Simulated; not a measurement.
# LiF (Griceite, Fm-3m): modes against biaxial strain in the (111) plane, part 2 of 3

Aim: how do the optical modes of LiF (Griceite, Fm-3m) shift and split under this strain?

DFT PBE, scalar-relativistic, plane waves, PAW; PAW set soft_1.

So far. Step 3 (Tight relaxation): The forces vanish by symmetry and the pressure is 0.003 GPa, within the tolerances set. The cell now holds 8.41 Å³/atom.

## Step 4: Modes at rest

The modes at rest are the reference of the series, and the response to a field gives the dielectric tensor and the Born charges.

Contents of input.yaml:

```yaml
crystal:
  lattice:
    - [0.0, 2.0336087792, 2.0336087792]
    - [2.0336087792, 0.0, 2.0336087792]
    - [2.0336087792, 2.0336087792, 0.0]
  atoms:
    - { symbol: Li, position: [0.0, 0.0, 0.0] }
    - { symbol: F, position: [0.5, 0.5, 0.5] }
kpoints:
  mp_grid: { grid: [12, 12, 12] }
hamiltonian:
  xc: pbe
  pseudopotentials: { kind: paw, paw: { folder: soft_1 } }
scf:
  occupations: { method: fixed }
output:
  eigenvalues: true
phonons:
  method: dfpt
  dielectric: true
  rigid_motions: translations
```

The run is started by

```
> dft run input.yaml --threads 4 --pin off --max-ram 10240MiB --backend cpu --events-out ev --progress --plain --runs-dir out
```

Numbers of over 12 decimals in the logs are rounded to 6 here.

The program printed:

```text
[...]
Crystal: 2 atoms, lattice volume = 16.820 Å³
Basis set: ecut = 420 eV, 331 PW (Γ), exchange–correlation on 40×40×40 points (8 copies of the dense FFT grid, shifted against one another)
Bands: 9, of which v1, the nominal top of the filled ones, is band 5 counted from 1 (4 counted from 0)
Symmetry: 48 space group operations
k-points: 163 of 1728 (irreducible under 8 space group operations, time reversal used)
[...]
SCF iter   1: F=—  HF=-1016.033862 eV  |F-HF|=—  |Δ(HF+E_count)|=         —  Δρ=5.87e-2  dr2=3.07e-1  ethr=3.10e-3  ⟨swp⟩=4.0  Hψ=8141  notcnv=0  defer=296
[...]
SCF iter   8: F=-1016.176277 eV  HF=-1016.176277 eV  |F-HF|=1.14e-13  |Δ(HF+E_count)|=  6.65e-10  Δρ=2.53e-8  dr2=4.89e-14  ethr=1.00e-12  ⟨swp⟩=6.6  Hψ=7323  notcnv=0
SCF 1 converged in 8 iterations: F = -1016.176277 eV  dr2 = 4.89e-14
[...]
NSCF: frozen V_eff on 1 k-points
DFPT response loops at Γ: preconditioner auto → none (the input reference at scf.mixing.eps_inf says where Resta's filter doesn't serve); β = 0.50; Broyden in place of MSR1
SCF converged after 8 iterations
Free energy (F): -1016.176277 eV
[...]
Internal energy: -1016.176277 eV  (E = F + TS)
E sigma→0 (E₀):  -1016.176277 eV
Fermi energy:    0.733192 eV
[...]
--- Band table (eV; the first three rows and the last of 163) ---
[...]
--- Phonons (Γ-DFPT): 2 representative perturbations + reference, on 163 of 1728 k-points (Σ response iterations 7) ---
  k mesh reduced under 8 symmetry operations, with k and −k counted as one. Each operation leaves every solved perturbation unchanged. A smaller set is not considered because the run solves the response to a homogeneous field
  ASR residual: 2.672e-5 → 0.000e0 eV/Å²; symmetrization residual: 9.547e-8 eV/Å²
  ASR residual per site (eV/Å²): 2.09e-5 2.67e-5
  Γ frequencies (cm⁻¹): 0.00 0.00 0.00 265.78 265.78 265.78
  ε∞ (high-frequency dielectric tensor):
        2.048364    -0.000000    -0.000000
        0.000000     2.048364    -0.000000
        0.000000     0.000000     2.048364
  ε⁰ (static dielectric tensor: ions relaxed, cell fixed):
       11.096008     0.000000    -0.000000
        0.000000    11.096008     0.000000
        0.000000     0.000000    11.096008
  ε⁰ − ε∞ (ionic part):
        9.047644     0.000000     0.000000
        0.000000     9.047644     0.000000
        0.000000     0.000000     9.047644
  softest optical mode at Γ: 265.78 cm⁻¹; the repairs (sum rule, projections) moved no ω² at Γ by more than (0.92 cm⁻¹)²
  Born effective charges Z* (e; rows j = field, columns β = displacement):
    site 0:
         1.05380    0.00000    0.00000
        -0.00000    1.05380    0.00000
         0.00000    0.00000    1.05380
    site 1:
        -1.05380   -0.00000    0.00000
         0.00000   -1.05380   -0.00000
         0.00000   -0.00000   -1.05380
  Z* charge neutrality: 1.809e-5 e pre-enforcement
  k-mesh period / interband length: 34.5 Å / 0.76 Å = 45.19 at k = (0.0000, 0.0000, -0.5000), direct gap 10.861 eV — 14 or more, which is no proof of convergence
  optical modes at Γ without the LO–TO term, one row a degenerate level:
      ω (cm⁻¹)  modes    IR ((D/Å)²/amu)
        265.78      3            15.1206
  optical modes at Γ + LO–TO along q̂ = [1.0000, 0.0000, 0.0000]:
      ω (cm⁻¹)  modes    IR ((D/Å)²/amu)
        265.78      2            10.0804
        618.59      1             5.0402
  optical modes at Γ + LO–TO along q̂ = [0.0000, 1.0000, 0.0000]:
      ω (cm⁻¹)  modes    IR ((D/Å)²/amu)
        265.78      2            10.0804
        618.59      1             5.0402
  optical modes at Γ + LO–TO along q̂ = [0.0000, 0.0000, 1.0000]:
      ω (cm⁻¹)  modes    IR ((D/Å)²/amu)
        265.78      2            10.0804
        618.59      1             5.0402
```

The job ended after 4.7 s (4 threads of Arm Neoverse N1, shared host; peak memory 0.35 GiB; 16 s of CPU time).

This step gave:

```
sum-rule residual before enforcement                    : 2.67e-5 eV/Å²
miss of the charge sum rule                             : 1.81e-5 e
point group                                             : m-3m
highest optical mode at the zone centre (no LO-TO term) : 265.8 cm⁻¹
lowest optical zone-centre mode                         : 265.8 cm⁻¹
mean high-frequency dielectric constant                 : 2.048
largest Born charge (third of the trace)                : 1.054 e
mean static dielectric constant                         : 11.10
top of the zone-centre spectrum with the field          : 618.6 cm⁻¹
```

Without the LO-TO term. Patterns of degenerate modes are one choice out of their space. Modes at Γ, with each element's share of the kinetic energy:

| mode | frequency (cm⁻¹) | symmetry | Li % | F % |
| --- | --- | --- | --- | --- |
| 1 | 0.0 | acoustic | 27 | 73 |
| 2 | 0.0 | acoustic | 27 | 73 |
| 3 | 0.0 | acoustic | 27 | 73 |
| 4 | 265.8 | T1u | 73 | 27 |
| 5 | 265.8 | T1u | 73 | 27 |
| 6 | 265.8 | T1u | 73 | 27 |

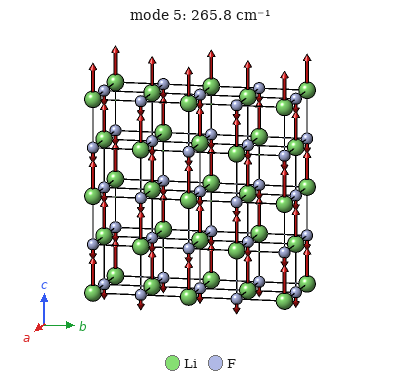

Displacement patterns of mode 5 at Γ; arrows are exaggerated. 1×2×2 conventional cells are drawn. Some periodic images of atoms are drawn too.

Optical modes at the zone centre, without and with the macroscopic field of the longitudinal modes; each column is sorted by frequency, so a row need not hold one and the same mode. Modes with and without the field, by row:

| rank among optical modes | no field (cm⁻¹) | q along (1, 0, 0) (cm⁻¹) |
| --- | --- | --- |
| 1 | 265.8 | 265.8 |
| 2 | 265.8 | 265.8 |
| 3 | 265.8 | 618.6 |

Born charge (rows field, columns displacement) (e), principal values of the symmetric part by kind of site:

| atom | atoms with these values | low | middle | high | mean |
| --- | --- | --- | --- | --- | --- |
| Li1 | 1 | 1.05 | 1.05 | 1.05 | 1.05 |
| F2 | 1 | -1.05 | -1.05 | -1.05 | -1.05 |

In full for F2:

```
-1.05  0.00  0.00
 0.00 -1.05  0.00
 0.00  0.00 -1.05
```

High-frequency dielectric tensor:

```
2.05 0.00 0.00
0.00 2.05 0.00
0.00 0.00 2.05
```

Static dielectric tensor (ions relaxed, fixed cell):

```
11.10  0.00  0.00
 0.00 11.10  0.00
 0.00  0.00 11.10
```

Transverse modes. Lines of the infrared spectrum (strongest = 100):

| position (cm⁻¹) | label | relative intensity |
| --- | --- | --- |
| 266 | T1u | 100 |

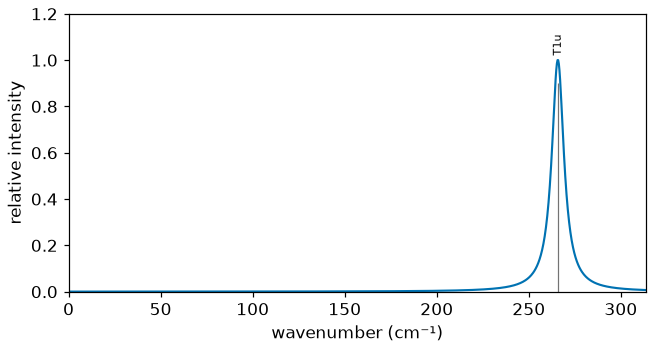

The infrared spectrum, broadened with Lorentzians of width 8 cm⁻¹; bars mark the lines.

Before it was imposed, the acoustic sum rule was missed by 2.7e-5 eV/Å² and the charge sum rule by 1.8e-5 e. Small misses are needed for a sound result but don't prove that mesh and cutoff are converged. The lowest optical mode is real, 266 cm⁻¹.

## Step 5: Relaxation of a member: biaxial strain of +4 % in the (111) plane

The cell takes a biaxial strain of +4 % in the (111) plane. The strained lengths are held, while the rest of the cell and the atoms relax.

input.yaml, the sections that differ from step 4:

```yaml
crystal:
  lattice:
    - [-0.0692011633, 2.0457519672, 2.0457519672]
    - [2.0457519672, -0.0692011633, 2.0457519672]
    - [2.0457519672, 2.0457519672, -0.0692011633]
  atoms:
    - { symbol: Li, position: [0.0, 0.0, 0.0] }
    - { symbol: F, position: [0.5, 0.5, 0.5] }
  conventional_axes: [[-1, 1, 0], [0, -1, 1], [1, 1, 1]]
output:
  forces: true
  stress: true
  eigenvalues: true
relax:
  adjacent_minimum: "off"
  f_tol: 0.001
  max_steps: 60
  cell: { stress_tol: 0.01, fix: [a, b, gamma] }
# kpoints, hamiltonian, scf: as in step 4
# phonons: removed
```

The program printed:

```text
[...]
Crystal: 2 atoms, lattice volume = 17.992 Å³
Basis set: ecut = 420 eV, 337 PW (Γ), exchange–correlation on 40×40×40 points (8 copies of the dense FFT grid, shifted against one another)
Bands: 9, of which v1, the nominal top of the filled ones, is band 5 counted from 1 (4 counted from 0)
Symmetry: 12 space group operations
[...]
k-points: 189 of 1728
[...]
P = ⅓ Tr σ = -3.7078 GPa (-37.078 kbar)
--- Band table (eV; the first three rows and the last of 189) ---
[...]
--- Relaxed structure (4 steps of the walk, 4 accepted, 2 SCFs on fresh bases) ---
[...]
cell:  # Å, volume = 17.9227 Å³
    - [-0.074353, 2.040600, 2.040600]
    - [2.040600, -0.074353, 2.040600]
    - [2.040600, 2.040600, -0.074353]
  atoms:
    - { symbol: Li, position: [0, 0, 0] }
    - { symbol: F, position: [0.5, 0.5, 0.5] }
[key lines of the parts left out:]
SCF converged after 5 iterations
Free energy (F): -1016.151158 eV
Fermi energy:    0.432453 eV
```

Wall time 6.5 s (4 threads); peak memory 0.31 GiB; 23 s of CPU time.

Relaxation path:

| step | energy less that of the first step (eV) | largest force component (eV/Å) | pressure (GPa) | volume (Å³) |
| --- | --- | --- | --- | --- |
| 1 | 0.0000 | 0.0000 | -3.91 | 17.99 |
| 2 | -0.0001 | 0.0000 | -3.80 | 17.96 |
| 3 | -0.0002 | 0.0000 | -3.71 | 17.93 |
| 4* | -0.0001 | 0.0000 | -3.72 | 17.93 |
| 5 | -0.0001 | 0.0000 | -3.71 | 17.92 |
| 6* | -0.0001 | 0.0000 | -3.71 | 17.92 |

Relaxation steps marked * repeat the geometry before them on a plane-wave basis chosen anew for their cell, so energy and pressure can jump there.

The run keeps the 12 symmetry operations that it works with, so distortions that break them were not tested.

| conventional cell, symmetrised | before | after | change |
| --- | --- | --- | --- |
| a (Å) | 2.991 | 2.991 | +0.0 % |
| b (Å) | 2.991 | 2.991 | +0.0 % |
| c (Å) | 6.967 | 6.940 | -0.4 % |
| volume (Å³/atom) | 9.00 | 8.96 | -0.4 % |

Final coordinates:

```
Li F
1.0
    -0.07435    2.04060    2.04060
     2.04060   -0.07435    2.04060
     2.04060    2.04060   -0.07435
Li F
1 1
Cartesian
  0.0000 0.0000 0.0000
  2.0034 2.0034 2.0034
```

This step gave:

```
pressure          : -3.708 GPa
gap on the k-mesh : 8.141 eV
volume per atom   : 8.961 Å³
```

The forces vanish by symmetry.

The cell shrank by 0.4 % in volume.

## Step 6: Modes of this member: biaxial strain of +4 % in the (111) plane

The zone-centre modes follow for biaxial strain of +4 % in the (111) plane, with the response to a field.

input.yaml, the sections that differ from step 5:

```yaml
crystal:
  lattice:
    - [-0.0743527333, 2.0406003972, 2.0406003972]
    - [2.0406003972, -0.0743527333, 2.0406003972]
    - [2.0406003972, 2.0406003972, -0.0743527333]
  atoms:
    - { symbol: Li, position: [0.0, 0.0, 0.0] }
    - { symbol: F, position: [0.5, 0.5, 0.5] }
output:
  eigenvalues: true
phonons:
  method: dfpt
  dielectric: true
  rigid_motions: translations
# kpoints, hamiltonian, scf: as in step 5
# relax: removed
```

The program printed:

```text
[...]
Crystal: 2 atoms, lattice volume = 17.923 Å³
Basis set: ecut = 420 eV, 337 PW (Γ), exchange–correlation on 40×40×40 points (8 copies of the dense FFT grid, shifted against one another)
Bands: 9, of which v1, the nominal top of the filled ones, is band 5 counted from 1 (4 counted from 0)
Symmetry: 12 space group operations
k-points: 476 of 1728 (irreducible under 2 space group operations, time reversal used)
[...]
SCF iter   1: F=—  HF=-1015.993169 eV  |F-HF|=—  |Δ(HF+E_count)|=         —  Δρ=5.77e-2  dr2=3.22e-1  ethr=3.10e-3  ⟨swp⟩=4.0  Hψ=23758  notcnv=0  defer=871
[...]
SCF iter   8: F=-1016.151158 eV  HF=-1016.151158 eV  |F-HF|=4.55e-13  |Δ(HF+E_count)|=  5.89e-10  Δρ=3.86e-8  dr2=1.15e-13  ethr=1.00e-12  ⟨swp⟩=6.6  Hψ=21357  notcnv=0
SCF 1 converged in 8 iterations: F = -1016.151158 eV  dr2 = 1.15e-13
[...]
SCF converged after 8 iterations
Free energy (F): -1016.151158 eV
[...]
Internal energy: -1016.151158 eV  (E = F + TS)
E sigma→0 (E₀):  -1016.151158 eV
Fermi energy:    0.432453 eV
[...]
--- Band table (eV; the first three rows and the last of 476) ---
[...]
ASR residual: 5.046e-5 → 0.000e0 eV/Å²; symmetrization residual: 2.678e-8 eV/Å²
  ASR residual per site (eV/Å²): 5.05e-5 4.26e-5
  Γ frequencies (cm⁻¹): 0.00 0.00 0.00 205.05 205.05 214.13
  ε∞ (high-frequency dielectric tensor):
        2.031069    -0.007069    -0.007069
       -0.007069     2.031069    -0.007069
       -0.007069    -0.007069     2.031069
  ε⁰ (static dielectric tensor: ions relaxed, cell fixed):
       16.100394    -0.595095    -0.595095
       -0.595095    16.100394    -0.595095
       -0.595095    -0.595095    16.100394
  ε⁰ − ε∞ (ionic part):
       14.069325    -0.588027    -0.588027
       -0.588027    14.069325    -0.588027
       -0.588027    -0.588027    14.069325
[...]
Born effective charges Z* (e; rows j = field, columns β = displacement):
    site 0:
         1.06085   -0.00733   -0.00733
        -0.00733    1.06085   -0.00733
        -0.00733   -0.00733    1.06085
    site 1:
        -1.06085    0.00733    0.00733
         0.00733   -1.06085    0.00733
         0.00733    0.00733   -1.06085
  Z* charge neutrality: 2.965e-6 e pre-enforcement
[...]
optical modes at Γ without the LO–TO term, one row a degenerate level:
      ω (cm⁻¹)  modes    IR ((D/Å)²/amu)
        205.05      2            10.3573
        214.13      1             4.9676
  optical modes at Γ + LO–TO along q̂ = [1.0000, 0.0000, 0.0000]:
      ω (cm⁻¹)  modes    IR ((D/Å)²/amu)
        205.05      1             5.1786
        211.20      1             5.0372
        585.31      1             5.1091
  optical modes at Γ + LO–TO along q̂ = [0.0000, 1.0000, 0.0000]:
      ω (cm⁻¹)  modes    IR ((D/Å)²/amu)
        205.05      1             5.1786
        211.20      1             5.0372
        585.31      1             5.1091
  optical modes at Γ + LO–TO along q̂ = [0.0000, 0.0000, 1.0000]:
      ω (cm⁻¹)  modes    IR ((D/Å)²/amu)
        205.05      1             5.1786
        211.20      1             5.0372
        585.31      1             5.1091
```

Wall time 13 s (4 threads); peak memory 0.5 GiB; 47 s of CPU time.

This step gave:

```yaml
sum_rule_residual_before_enforcement: 5.05e-5 eV/Å²
miss_of_the_charge_sum_rule: 2.96e-6 e
point_group: -3m
highest_optical_mode_at_the_zone_centre_no_lo_to_term: 214.1 cm⁻¹
lowest_optical_zone_centre_mode: 205.1 cm⁻¹
mean_high_frequency_dielectric_constant: 2.031
largest_born_charge_third_of_the_trace: 1.061 e
mean_static_dielectric_constant: 16.10
top_of_the_zone_centre_spectrum_with_the_field: 585.3 cm⁻¹
```

Without the LO-TO term. Patterns of degenerate modes are one choice out of their space. The modes at Γ (shares of kinetic energy by element, %):

| mode | frequency (cm⁻¹) | symmetry | Li % | F % |
| --- | --- | --- | --- | --- |
| 1 | 0.0 | acoustic | 27 | 73 |
| 2 | 0.0 | acoustic | 27 | 73 |
| 3 | 0.0 | acoustic | 27 | 73 |
| 4 | 205.1 | Eu | 73 | 27 |
| 5 | 205.1 | Eu | 73 | 27 |
| 6 | 214.1 | A2u | 73 | 27 |

Transverse modes. Lines of the infrared spectrum (strongest = 100):

| position (cm⁻¹) | label | relative intensity |
| --- | --- | --- |
| 205 | Eu | 100 |
| 214 | A2u | 48 |

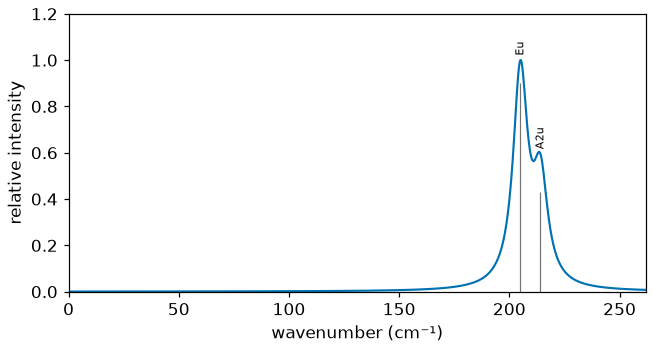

The infrared spectrum, broadened with Lorentzians of width 8 cm⁻¹; bars mark the lines.

Without the LO-TO term the lowest optical mode is real, 205 cm⁻¹, and the highest lies at 214.1 cm⁻¹.

Between step 4 and this run (strain 4 %) the value for the mean static dielectric tensor (ions relaxed, fixed cell) moves from 11.1 to 16.1 (+45 %).

## Step 7: Relaxation of a member: biaxial strain of -4 % in the (111) plane

The cell takes a biaxial strain of -4 % in the (111) plane. The strained lengths are held, while the rest of the cell and the atoms relax.

input.yaml, the sections that differ from step 6:

```yaml
crystal:
  lattice:
    - [0.0688774832, 2.0211419112, 2.0211419112]
    - [2.0211419112, 0.0688774832, 2.0211419112]
    - [2.0211419112, 2.0211419112, 0.0688774832]
  atoms:
    - { symbol: Li, position: [0.0, 0.0, 0.0] }
    - { symbol: F, position: [0.5, 0.5, 0.5] }
  conventional_axes: [[-1, 1, 0], [0, -1, 1], [1, 1, 1]]
output:
  forces: true
  stress: true
  eigenvalues: true
relax:
  adjacent_minimum: "off"
  f_tol: 0.001
  max_steps: 60
  cell: { stress_tol: 0.01, fix: [a, b, gamma] }
# kpoints, hamiltonian, scf: as in step 6
# phonons: removed
```

The program printed:

```text
[...]
Crystal: 2 atoms, lattice volume = 15.669 Å³
Basis set: ecut = 420 eV, 307 PW (Γ), exchange–correlation on 40×40×40 points (8 copies of the dense FFT grid, shifted against one another)
Bands: 9, of which v1, the nominal top of the filled ones, is band 5 counted from 1 (4 counted from 0)
Symmetry: 12 space group operations
[...]
k-points: 189 of 1728
[...]
P = ⅓ Tr σ = 5.2316 GPa (52.316 kbar)
--- Band table (eV; the first three rows and the last of 189) ---
[...]
--- Relaxed structure (5 steps of the walk, 5 accepted, 2 SCFs on fresh bases) ---
[...]
cell:  # Å, volume = 15.7246 Å³
    - [0.073735, 2.026000, 2.026000]
    - [2.026000, 0.073735, 2.026000]
    - [2.026000, 2.026000, 0.073735]
  atoms:
    - { symbol: Li, position: [0, 0, 0] }
    - { symbol: F, position: [0.500000, 0.500000, 0.500000] }
[key lines of the parts left out:]
SCF converged after 6 iterations
Free energy (F): -1016.145708 eV
Fermi energy:    1.400246 eV
```

Run time: 7 s. Hardware: 4 threads; peak memory 0.3 GiB; 24 s of CPU time.

The steps of the relaxation:

| step | energy less that of the first step (eV) | largest force component (eV/Å) | pressure (GPa) | volume (Å³) |
| --- | --- | --- | --- | --- |
| 1 | 0.0000 | 0.0000 | 5.54 | 15.67 |
| 2 | 0.0000 | 0.0000 | 5.39 | 15.69 |
| 3 | 0.0000 | 0.0000 | 5.23 | 15.72 |
| 4 | 0.0000 | 0.0000 | 5.23 | 15.72 |
| 5* | -0.0001 | 0.0000 | 5.25 | 15.72 |
| 6 | -0.0001 | 0.0000 | 5.23 | 15.72 |
| 7* | -0.0001 | 0.0000 | 5.23 | 15.72 |

Relaxation steps marked * repeat the geometry before them on a plane-wave basis chosen anew for their cell, so energy and pressure can jump there.

The run keeps the 12 symmetry operations that it works with, so distortions that break them were not tested.

| conventional cell, symmetrised | before | after | change |
| --- | --- | --- | --- |
| a (Å) | 2.761 | 2.761 | -0.0 % |
| b (Å) | 2.761 | 2.761 | -0.0 % |
| c (Å) | 7.121 | 7.146 | +0.4 % |
| volume (Å³/atom) | 7.83 | 7.86 | +0.4 % |

The relaxed structure:

```xyz
2
Lattice="0.0737 2.0260 2.0260 2.0260 0.0737 2.0260 2.0260 2.0260 0.0737" Properties=species:S:1:pos:R:3 pbc="T T T"
Li    0.0000    0.0000    0.0000
F     2.0629    2.0629    2.0629
```

Numbers from this step:

* pressure: 5.232 GPa
* gap on the k-mesh: 9.311 eV
* volume per atom: 7.862 Å³

The forces vanish by symmetry.

The cell grew by 0.4 % in volume.

(Continued in part 3 of 3.)

[Logs are printed without paths, hosts, clocks, repeated set-up lines and the standing remarks that a program may print on its own settings, such as how far it seeks lower states.]

[Hosts, paths, dates, database ids (printed as entryN), source tags and the programs' standing remarks are cut or masked in the printed files.]
